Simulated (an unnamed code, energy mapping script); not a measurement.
# MnS (Browneite): exchange couplings from total energies, part 2 of 3

Aim: the exchange couplings of MnS (Browneite) from the energies of a few collinear orders, and the ordering temperature that they give.

PBE with U = 1.32 eV on Mn d, ortho-atomic projectors; plane waves, U on orthogonalised atomic orbitals unless named otherwise, collinear spin, no spin–orbit coupling.

So far. Step 4 (Parallel start in cell A (4 atoms)): The run ends ferromagnetic.

### 5. Order 2: compensated +−, cell A of 4 atoms

This order reverses 8 of the 12 neighbours at 3.96 Å, 0 of the 6 neighbours at 5.60 Å and 16 of the 24 neighbours at 6.86 Å, counted for an average magnetic atom.

input.yaml reads:

```yaml
crystal:
  lattice:
    - [0.0, -2.8, -2.8]
    - [0.0, 2.8, -2.8]
    - [5.6, 0.0, 0.0]
  atoms:
    - { symbol: Mn, position: [0.5, 0.5, 0.5], spin: 4.5 }
    - { symbol: Mn, position: [0.0, 0.0, 0.0], spin: -4.5 }
    - { symbol: S, position: [0.0, 0.5, 0.75] }
    - { symbol: S, position: [0.5, 0.0, 0.25] }
magnetization:
  spin_polarized: true
kpoints:
  mp_grid: { grid: [7, 7, 5] }
hamiltonian:
  xc: pbe
  hubbard:
    sites:
      - { species: Mn, l: d, u_eff: 1.32 }
      - { site: 0, l: d, u_eff: 1.32, starting_ns: [{ spin: up, occupation_matrix: mn1_major }, { spin: down, occupation_matrix: mn1_minor }] }
      - { site: 1, l: d, u_eff: 1.32, starting_ns: [{ spin: up, occupation_matrix: mn1_minor }, { spin: down, occupation_matrix: mn1_major }] }
    projectors: ortho-atomic
    occupation_matrices:
      mn1_major:
        matrix:
          - [0.995, 0.0, 0.0, 0.0, 0.0]
          - [0.0, 0.99, 0.0, 0.0, 0.0]
          - [0.0, 0.0, 0.99, 0.0, 0.0]
          - [0.0, 0.0, 0.0, 0.995, 0.0]
          - [0.0, 0.0, 0.0, 0.0, 0.99]
      mn1_minor:
        matrix:
          - [0.034, 0.0, 0.0, 0.0, 0.0]
          - [0.0, 0.103, 0.0, 0.0, 0.0]
          - [0.0, 0.0, 0.103, 0.0, 0.0]
          - [0.0, 0.0, 0.0, 0.034, 0.0]
          - [0.0, 0.0, 0.0, 0.0, 0.103]
scf:
  occupations: { method: fermi_dirac, width: 0.05 }
output:
  eigenvalues: true
  write_density: true
  write_potential: true
  elf: true
  volumetric_format: npy
```

Started as:

```console
> dft run input.yaml --threads 4 --pin off --max-ram 8192MiB --backend cpu --events-out ev --progress --plain --runs-dir out
```

Numbers of over 12 decimals in the logs are rounded to 6 here.

Log:

```text
[...]
Crystal: 4 atoms, lattice volume = 87.808 Å³
Basis set: ecut = 420 eV, 1715 PW (Γ)
Bands: 31, of which v1, the nominal top of the filled ones, is band 21 counted from 1 (20 counted from 0)
Symmetry: 8 space group operations
[...]
k-points: 30 of 245 (time reversal used)
[...]
Starting moments: Σ|m| = 9 μB on 2 of 4 sites
Starting magnetic order: antiferromagnet; a translation exchanges its spin sublattices: spin-degenerate at every k-point
[...]
the translation (0.5, 0.5, 0.5) carries every atom to within crystal.symmetry.tolerance of an atom of its element with the starting moment reversed, but both spin channels are solved: the dense FFT box has an odd point count along it
SCF iter   1: F=—  HF=-9604.552230 eV  |F-HF|=—  |Δ(HF+E_count)|=         —  Δρ=5.40e-2 (↑5.40e-2 ↓5.40e-2)  dr2=9.57e0  dr2_m=1.09e-1  M=-0.000 μB ∫|m|=8.516 μB  β_m=1.00  ethr=3.10e-3  ⟨swp⟩=5.2  Hψ=7227  notcnv=0
[...]
SCF iter  12: F=-9603.562843 eV  HF=-9603.562843 eV  |F-HF|=4.56e-9  |Δ(HF+E_count)|=   2.65e-8  Δρ=2.24e-6 (↑9.60e-7 ↓2.24e-6)  dr2=7.84e-9  dr2_m=7.14e-10  M=-0.000 μB ∫|m|=9.290 μB  ethr=2.38e-10  ⟨swp⟩=7.5  Hψ=6954  notcnv=0
SCF 1 converged in 12 iterations: F = -9603.562843 eV  dr2 = 7.84e-9
[...]
SCF converged after 12 iterations
Magnetization: -0.0000 μB (21.0000 up, 21.0000 down)
Absolute magnetization: 9.2904 μB (∫|ρ↑−ρ↓|, with the PAW one-centre terms)
[...]
Per-site moments (μB) at R_I (Å): [(4.113590, 1.000259), (-4.113591, 1.000259), (-1.632539418580508e-7, 1.000259), (-1.6325394231463228e-7, 1.000259)]
Free energy (F): -9603.562843 eV
[...]
Internal energy: -9603.562843 eV  (E = F + TS)
E sigma→0 (E₀):  -9603.562843 eV
Fermi energy:    7.369912 eV
[...]
--- Specified on-site occupations, and those of the state reported ---
  electrons in the specified blocks: 10.6740 specified, 10.8267 found
[...]
--- Band table (eV; the first three rows and the last of 60) ---
  k-point 0 ↑: bands = [... 17 lower, 4.0666, 5.7118, 6.2602, 6.2602, 8.6007, 9.0224, 9.0528, 9.3526, ... 6 higher]
  k-point 1 ↑: bands = [... 17 lower, 4.0667, 5.6267, 6.2924, 6.2924, 8.7875, 9.0188, 9.0503, 9.8226, ... 6 higher]
  k-point 2 ↑: bands = [... 17 lower, 4.0734, 5.5349, 6.3477, 6.3477, 8.9186, 9.0464, 9.3964, 9.8751, ... 6 higher]
  k-point 29 ↓: bands = [... 17 lower, 4.1939, 4.5331, 4.7630, 4.9863, 8.5786, 8.5963, 9.1005, 9.1933, ... 6 higher]
Occupation matrices written to <dir>
```

Elapsed: 7.6 s, on 4 threads of Arm Neoverse V1, shared host; peak memory 0.44 GiB; 28 s of CPU time.

Spin moment in the sphere by atom:

```tsv
atom	spin moment in the sphere (μB)
Mn1	4.11
Mn2	-4.11
S3	0.00
S4	0.00
```

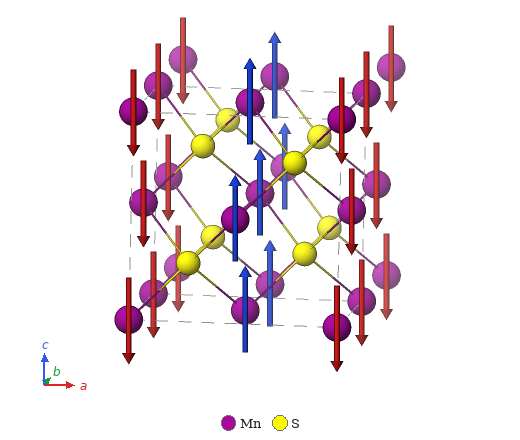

Spin moment in the sphere as arrows, the longest 4.11 μB. Up and down stand for the sign. Arrows give size and sign along the axis of quantisation, drawn up and down the page. The two directions have two colours. Bonds to atoms that aren't drawn are left out. 1×2×1 conventional cells are drawn. Some periodic images of atoms are drawn too.

The run ends antiferromagnetic, 208.48 meV a magnetic atom below the parallel order of its cell.

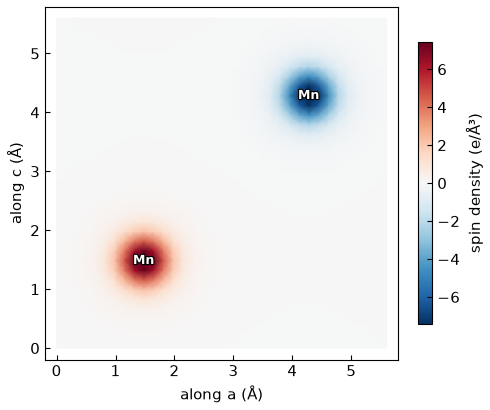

Spin density in the ac plane of the conventional cell at fractional y = 0.000, with atoms of Mn within 0.2 Å of it. The map starts off the cell's origin, so that atoms lie inside it.

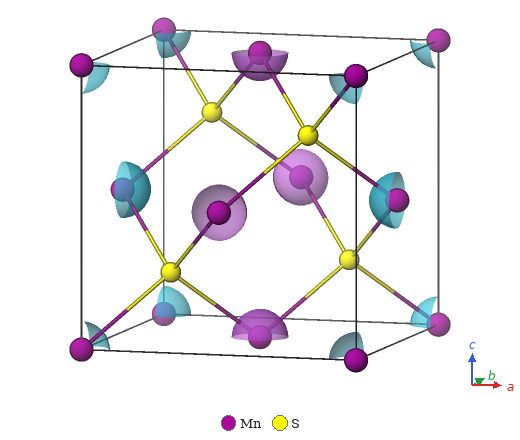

Surfaces of spin density = ±1.6 e/Å³, which hold about 50 % of the integral of its size. The two colours are the two signs. Bonds to atoms that aren't drawn are left out.

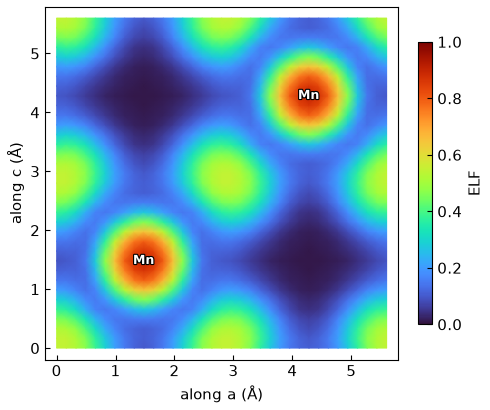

ELF in the ac plane of the conventional cell at fractional y = 0.000, with atoms of Mn within 0.2 Å of it. It is the smooth field of the valence electrons, not physical close to the nuclei. The map starts off the cell's origin, so that atoms lie inside it.

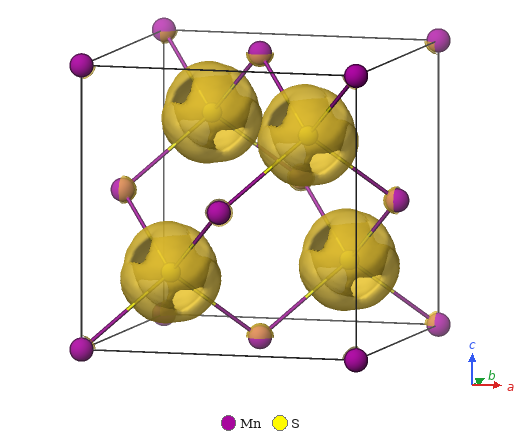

Surface of ELF = 0.82. Bonds to atoms that aren't drawn are left out.

### 6. Order 3: parallel, cell B of 4 atoms

A new cell needs its own zero of energy.

This run holds the same structure in another cell (c 5.600 → 6.859 Å, α 90.0 → 73.2°, β 90.0 → 73.2°, γ 90.0 → 60.0°).

input.yaml reads:

```yaml
crystal:
  lattice:
    - [0.0, -2.8, -2.8]
    - [-2.8, 0.0, -2.8]
    - [2.8, 2.8, -5.6]
  atoms:
    - { symbol: Mn, position: [0.5, 0.5, 0.5], spin: 4.5 }
    - { symbol: Mn, position: [0.0, 0.0, 0.0], spin: 4.5 }
    - { symbol: S, position: [0.125, 0.125, 0.625] }
    - { symbol: S, position: [0.625, 0.625, 0.125] }
magnetization:
  spin_polarized: true
kpoints:
  mp_grid: { grid: [8, 8, 8] }
hamiltonian:
  xc: pbe
  hubbard:
    sites:
      - { species: Mn, l: d, u_eff: 1.32 }
      - { site: 0, l: d, u_eff: 1.32, starting_ns: [{ spin: up, occupation_matrix: mn1_major }, { spin: down, occupation_matrix: mn1_minor }] }
      - { site: 1, l: d, u_eff: 1.32, starting_ns: [{ spin: up, occupation_matrix: mn1_major }, { spin: down, occupation_matrix: mn1_minor }] }
    projectors: ortho-atomic
    occupation_matrices:
      mn1_major:
        matrix:
          - [0.995, 0.0, 0.0, 0.0, 0.0]
          - [0.0, 0.99, 0.0, 0.0, 0.0]
          - [0.0, 0.0, 0.99, 0.0, 0.0]
          - [0.0, 0.0, 0.0, 0.995, 0.0]
          - [0.0, 0.0, 0.0, 0.0, 0.99]
      mn1_minor:
        matrix:
          - [0.034, 0.0, 0.0, 0.0, 0.0]
          - [0.0, 0.103, 0.0, 0.0, 0.0]
          - [0.0, 0.0, 0.103, 0.0, 0.0]
          - [0.0, 0.0, 0.0, 0.034, 0.0]
          - [0.0, 0.0, 0.0, 0.0, 0.103]
scf:
  occupations: { method: fermi_dirac, width: 0.05 }
output:
  eigenvalues: true
```

Log:

```text
[...]
Crystal: 4 atoms, lattice volume = 87.808 Å³
Basis set: ecut = 420 eV, 1731 PW (Γ)
Bands: 31, of which v1, the nominal top of the filled ones, is band 21 counted from 1 (20 counted from 0)
Symmetry: 12 space group operations
[...]
k-points: 65 of 512 (time reversal used)
[...]
Starting moments: Σ|m| = 9 μB on 2 of 4 sites
[...]
k-point 0 ↑: bands = [... 17 lower, 3.5266, 3.6309, 3.6309, 3.8800, 6.4803, 6.4803, 7.5149, 7.5149, ... 6 higher]
  k-point 1 ↑: bands = [... 17 lower, 3.5243, 3.6181, 3.6181, 3.9954, 6.5213, 6.5213, 7.2003, 7.4739, ... 6 higher]
  k-point 2 ↑: bands = [... 17 lower, 3.5196, 3.5868, 3.5868, 4.3180, 6.6272, 6.6359, 6.6359, 7.3593, ... 6 higher]
  k-point 64 ↓: bands = [... 17 lower, 8.3705, 8.7633, 8.8323, 8.9582, 9.0707, 9.6144, 9.7191, 9.7375, ... 6 higher]
Occupation matrices written to <dir>
[key lines of the parts left out:]
SCF converged after 11 iterations
Magnetization: 9.9984 μB (25.9992 up, 16.0008 down)
Free energy (F): -9603.146266 eV
Fermi energy:    7.646476 eV
```

Wall time 12 s (4 threads); peak memory 0.56 GiB.

The run ends ferromagnetic. For each magnetic atom its energy differs from the parallel run of the first cell by -0.07 meV, an error that one common reference would have brought in.

### 7. Order 4: compensated +−, cell B of 4 atoms

This order reverses 6 of the 12 neighbours at 3.96 Å, 6 of the 6 neighbours at 5.60 Å and 12 of the 24 neighbours at 6.86 Å, counted for an average magnetic atom.

input.yaml: that of step 6 with these lines changed.

```diff
@@ -7,3 +7,3 @@
     - { symbol: Mn, position: [0.5, 0.5, 0.5], spin: 4.5 }
-    - { symbol: Mn, position: [0.0, 0.0, 0.0], spin: 4.5 }
+    - { symbol: Mn, position: [0.0, 0.0, 0.0], spin: -4.5 }
     - { symbol: S, position: [0.125, 0.125, 0.625] }
@@ -20,3 +20,3 @@
       - { site: 0, l: d, u_eff: 1.32, starting_ns: [{ spin: up, occupation_matrix: mn1_major }, { spin: down, occupation_matrix: mn1_minor }] }
-      - { site: 1, l: d, u_eff: 1.32, starting_ns: [{ spin: up, occupation_matrix: mn1_major }, { spin: down, occupation_matrix: mn1_minor }] }
+      - { site: 1, l: d, u_eff: 1.32, starting_ns: [{ spin: up, occupation_matrix: mn1_minor }, { spin: down, occupation_matrix: mn1_major }] }
     projectors: ortho-atomic
```

Log:

```text
[...]
Crystal: 4 atoms, lattice volume = 87.808 Å³
Basis set: ecut = 420 eV, 1731 PW (Γ)
Bands: 31, of which v1, the nominal top of the filled ones, is band 21 counted from 1 (20 counted from 0)
Symmetry: 6 space group operations
[...]
k-points: 65 of 512 (time reversal used)
[...]
Starting moments: Σ|m| = 9 μB on 2 of 4 sites
[...]
k-point 0 ↑: bands = [... 17 lower, 4.5206, 5.9896, 6.8556, 6.8556, 8.8339, 8.9682, 8.9682, 9.9753, ... 6 higher]
  k-point 1 ↑: bands = [... 17 lower, 4.5110, 5.9295, 6.8550, 6.8550, 8.9455, 8.9762, 8.9762, 9.9665, ... 6 higher]
  k-point 2 ↑: bands = [... 17 lower, 4.4874, 5.7964, 6.8535, 6.8535, 8.9958, 8.9958, 9.1990, 9.9658, ... 6 higher]
  k-point 64 ↓: bands = [... 17 lower, 4.1954, 4.9639, 4.9863, 5.3948, 8.3025, 8.7456, 9.1302, 9.3371, ... 6 higher]
Occupation matrices written to <dir>
[key lines of the parts left out:]
SCF converged after 12 iterations
Magnetization: 0.0000 μB (21.0000 up, 21.0000 down)
Free energy (F): -9603.469162 eV
Fermi energy:    7.551857 eV
```

Wall time 13 s (4 threads); peak memory 0.58 GiB.

The run ends antiferromagnetic, 161.57 meV a magnetic atom below the parallel order of its cell.

### 8. Parallel start in cell C (6 atoms)

A new cell needs its own zero of energy.

input.yaml reads:

```yaml
crystal:
  lattice:
    - [0.0, -2.8, -2.8]
    - [-5.6, 0.0, 0.0]
    - [2.8, 5.6, -2.8]
  atoms:
    - { symbol: Mn, position: [0.666666667, 0.666666667, 0.333333333], spin: 4.5 }
    - { symbol: Mn, position: [0.333333333, 0.333333333, 0.666666667], spin: 4.5 }
    - { symbol: Mn, position: [0.0, 0.0, 0.0], spin: 4.5 }
    - { symbol: S, position: [0.166666667, 0.416666667, 0.333333333] }
    - { symbol: S, position: [0.833333333, 0.083333333, 0.666666667] }
    - { symbol: S, position: [0.5, 0.75, 0.0] }
magnetization:
  spin_polarized: true
kpoints:
  mp_grid: { grid: [7, 7, 7] }
hamiltonian:
  xc: pbe
  hubbard:
    sites:
      - { species: Mn, l: d, u_eff: 1.32 }
      - { site: 0, l: d, u_eff: 1.32, starting_ns: [{ spin: up, occupation_matrix: mn1_major }, { spin: down, occupation_matrix: mn1_minor }] }
      - { site: 1, l: d, u_eff: 1.32, starting_ns: [{ spin: up, occupation_matrix: mn1_major }, { spin: down, occupation_matrix: mn1_minor }] }
      - { site: 2, l: d, u_eff: 1.32, starting_ns: [{ spin: up, occupation_matrix: mn1_major }, { spin: down, occupation_matrix: mn1_minor }] }
    projectors: ortho-atomic
    occupation_matrices:
      mn1_major:
        matrix:
          - [0.995, 0.0, 0.0, 0.0, 0.0]
          - [0.0, 0.99, 0.0, 0.0, 0.0]
          - [0.0, 0.0, 0.99, 0.0, 0.0]
          - [0.0, 0.0, 0.0, 0.995, 0.0]
          - [0.0, 0.0, 0.0, 0.0, 0.99]
      mn1_minor:
        matrix:
          - [0.034, 0.0, 0.0, 0.0, 0.0]
          - [0.0, 0.103, 0.0, 0.0, 0.0]
          - [0.0, 0.0, 0.103, 0.0, 0.0]
          - [0.0, 0.0, 0.0, 0.034, 0.0]
          - [0.0, 0.0, 0.0, 0.0, 0.103]
scf:
  occupations: { method: fermi_dirac, width: 0.05 }
output:
  eigenvalues: true
```

Log:

```text
[...]
Crystal: 6 atoms, lattice volume = 131.712 Å³
Basis set: ecut = 420 eV, 2601 PW (Γ)
Bands: 46, of which v1, the nominal top of the filled ones, is band 32 counted from 1 (31 counted from 0)
Symmetry: 12 space group operations
[...]
k-points: 64 of 343 (time reversal used)
[...]
Starting moments: Σ|m| = 13.5 μB on 3 of 6 sites
[...]
k-point 0 ↑: bands = [... 28 lower, 3.5682, 3.5682, 4.2236, 4.2236, 4.7030, 4.7030, 5.8430, 5.8430, ... 10 higher]
  k-point 1 ↑: bands = [... 28 lower, 3.5466, 3.6303, 4.0224, 4.4167, 4.7450, 4.8629, 5.4757, 6.2360, ... 10 higher]
  k-point 2 ↑: bands = [... 28 lower, 3.6427, 3.6888, 3.9855, 4.7271, 4.8527, 5.1786, 5.2603, 6.4420, ... 10 higher]
  k-point 63 ↓: bands = [... 28 lower, 8.9130, 8.9654, 8.9654, 9.0872, 9.0872, 9.6036, 9.6036, 9.9384, ... 10 higher]
Occupation matrices written to <dir>
[key lines of the parts left out:]
SCF converged after 11 iterations
Magnetization: 14.9976 μB (38.9988 up, 24.0012 down)
Free energy (F): -14404.719428 eV
Fermi energy:    7.644600 eV
```

It took 31 s on 4 threads; peak memory 0.86 GiB; 2 min of CPU time.

The run ends ferromagnetic. For each magnetic atom its energy differs from the parallel run of the first cell by -0.09 meV, an error that one common reference would have brought in.

### 9. Run 6 (uncompensated ++−; cell C, 6 atoms)

This order reverses 6.67 of the 12 neighbours at 3.96 Å, 2.67 of the 6 neighbours at 5.60 Å and 8 of the 24 neighbours at 6.86 Å, counted for an average magnetic atom.

input.yaml: that of step 8 with these lines changed.

```diff
@@ -8,3 +8,3 @@
     - { symbol: Mn, position: [0.333333333, 0.333333333, 0.666666667], spin: 4.5 }
-    - { symbol: Mn, position: [0.0, 0.0, 0.0], spin: 4.5 }
+    - { symbol: Mn, position: [0.0, 0.0, 0.0], spin: -4.5 }
     - { symbol: S, position: [0.166666667, 0.416666667, 0.333333333] }
@@ -23,3 +23,3 @@
       - { site: 1, l: d, u_eff: 1.32, starting_ns: [{ spin: up, occupation_matrix: mn1_major }, { spin: down, occupation_matrix: mn1_minor }] }
-      - { site: 2, l: d, u_eff: 1.32, starting_ns: [{ spin: up, occupation_matrix: mn1_major }, { spin: down, occupation_matrix: mn1_minor }] }
+      - { site: 2, l: d, u_eff: 1.32, starting_ns: [{ spin: up, occupation_matrix: mn1_minor }, { spin: down, occupation_matrix: mn1_major }] }
     projectors: ortho-atomic
```

Log:

```text
[...]
Crystal: 6 atoms, lattice volume = 131.712 Å³
Basis set: ecut = 420 eV, 2601 PW (Γ)
Bands: 46, of which v1, the nominal top of the filled ones, is band 32 counted from 1 (31 counted from 0)
Symmetry: 4 space group operations
[...]
k-points: 64 of 343 (time reversal used)
[...]
Starting moments: Σ|m| = 13.5 μB on 3 of 6 sites
[...]
k-point 0 ↑: bands = [... 28 lower, 4.6832, 4.7160, 5.5732, 6.3523, 6.4416, 6.8149, 8.6951, 9.0244, ... 10 higher]
  k-point 1 ↑: bands = [... 28 lower, 4.5993, 4.7200, 5.6367, 6.2902, 6.3311, 6.8073, 8.8270, 9.0784, ... 10 higher]
  k-point 2 ↑: bands = [... 28 lower, 4.7479, 4.7575, 5.7557, 5.9894, 6.2741, 6.7889, 8.8912, 9.1154, ... 10 higher]
  k-point 63 ↓: bands = [... 28 lower, 5.4966, 8.5095, 8.5105, 8.7825, 8.8923, 8.9469, 9.1438, 9.4334, ... 10 higher]
Occupation matrices written to <dir>
[key lines of the parts left out:]
SCF converged after 12 iterations
Magnetization: 5.0000 μB (34.0000 up, 29.0000 down)
Free energy (F): -14405.257254 eV
Fermi energy:    7.436719 eV
```

Wall time 31 s (4 threads); peak memory 0.9 GiB; 2 min of CPU time.

The run ends ferrimagnetic, 179.39 meV a magnetic atom below the parallel order of its cell.

### 10. Parallel start in cell D (6 atoms)

A new cell needs its own zero of energy.

This run holds the same structure in another cell (b 5.600 → 3.960 Å, c 6.859 → 9.699 Å, α 114.1 → 90.0°, β 106.8 → 90.0°, γ 90.0 → 120.0°).

input.yaml reads:

```yaml
crystal:
  lattice:
    - [0.0, 2.8, 2.8]
    - [-2.8, 0.0, -2.8]
    - [-5.6, -5.6, 5.6]
  atoms:
    - { symbol: Mn, position: [0.0, 0.0, 0.0], spin: 4.5 }
    - { symbol: Mn, position: [0.333333333, 0.666666667, 0.666666667], spin: 4.5 }
    - { symbol: Mn, position: [0.666666667, 0.333333333, 0.333333333], spin: 4.5 }
    - { symbol: S, position: [0.333333333, 0.666666667, 0.916666667] }
    - { symbol: S, position: [0.666666667, 0.333333333, 0.583333333] }
    - { symbol: S, position: [0.0, 0.0, 0.25] }
magnetization:
  spin_polarized: true
kpoints:
  mp_grid: { grid: [8, 8, 3] }
hamiltonian:
  xc: pbe
  hubbard:
    sites:
      - { species: Mn, l: d, u_eff: 1.32 }
      - { site: 0, l: d, u_eff: 1.32, starting_ns: [{ spin: up, occupation_matrix: mn1_major }, { spin: down, occupation_matrix: mn1_minor }] }
      - { site: 1, l: d, u_eff: 1.32, starting_ns: [{ spin: up, occupation_matrix: mn1_major }, { spin: down, occupation_matrix: mn1_minor }] }
      - { site: 2, l: d, u_eff: 1.32, starting_ns: [{ spin: up, occupation_matrix: mn1_major }, { spin: down, occupation_matrix: mn1_minor }] }
    projectors: ortho-atomic
    occupation_matrices:
      mn1_major:
        matrix:
          - [0.995, 0.0, 0.0, 0.0, 0.0]
          - [0.0, 0.99, 0.0, 0.0, 0.0]
          - [0.0, 0.0, 0.99, 0.0, 0.0]
          - [0.0, 0.0, 0.0, 0.995, 0.0]
          - [0.0, 0.0, 0.0, 0.0, 0.99]
      mn1_minor:
        matrix:
          - [0.034, 0.0, 0.0, 0.0, 0.0]
          - [0.0, 0.103, 0.0, 0.0, 0.0]
          - [0.0, 0.0, 0.103, 0.0, 0.0]
          - [0.0, 0.0, 0.0, 0.034, 0.0]
          - [0.0, 0.0, 0.0, 0.0, 0.103]
scf:
  occupations: { method: fermi_dirac, width: 0.05 }
output:
  eigenvalues: true
```

Log:

```text
[...]
Crystal: 6 atoms, lattice volume = 131.712 Å³
Basis set: ecut = 420 eV, 2577 PW (Γ)
Bands: 46, of which v1, the nominal top of the filled ones, is band 32 counted from 1 (31 counted from 0)
Symmetry: 18 space group operations
[...]
k-points: 25 of 192 (time reversal used)
[...]
Starting moments: Σ|m| = 13.5 μB on 3 of 6 sites
[...]
k-point 0 ↑: bands = [... 28 lower, 3.5634, 3.5634, 4.6228, 4.6228, 6.7433, 6.7433, 6.7433, 6.7433, ... 10 higher]
  k-point 1 ↑: bands = [... 28 lower, 3.6208, 3.6208, 3.9716, 5.6482, 6.5129, 6.5129, 6.7622, 7.0856, ... 10 higher]
  k-point 2 ↑: bands = [... 28 lower, 3.6268, 3.6275, 4.6323, 4.6478, 6.0236, 6.3521, 6.4291, 6.7426, ... 10 higher]
  k-point 24 ↓: bands = [... 28 lower, 8.6704, 8.7934, 9.0484, 9.1314, 9.1746, 9.5415, 9.5462, 9.7023, ... 10 higher]
Occupation matrices written to <dir>
[key lines of the parts left out:]
SCF converged after 11 iterations
Magnetization: 14.9973 μB (38.9986 up, 24.0014 down)
Free energy (F): -14404.719302 eV
Fermi energy:    7.651175 eV
```

Wall time 11 s (4 threads); peak memory 0.56 GiB; 43 s of CPU time.

The run ends ferromagnetic. For each magnetic atom its energy differs from the parallel run of the first cell by -0.03 meV, an error that one common reference would have brought in.

(Part 2 of 3 ends here.)

[Logs and program files are shortened in this print: banners, set-up blocks, solver, clock and traceback lines can be left out without a mark of their own.]

[Logs are printed without paths, hosts, clocks, repeated set-up lines and the standing remarks that a program may print on its own settings, such as how far it seeks lower states.]

[Hosts, paths, dates, database ids (printed as entryN), source tags and the programs' standing remarks are cut or masked in the printed files.]

[Where a cell is said to come from a database of computed structures, the database is the Materials Project.]
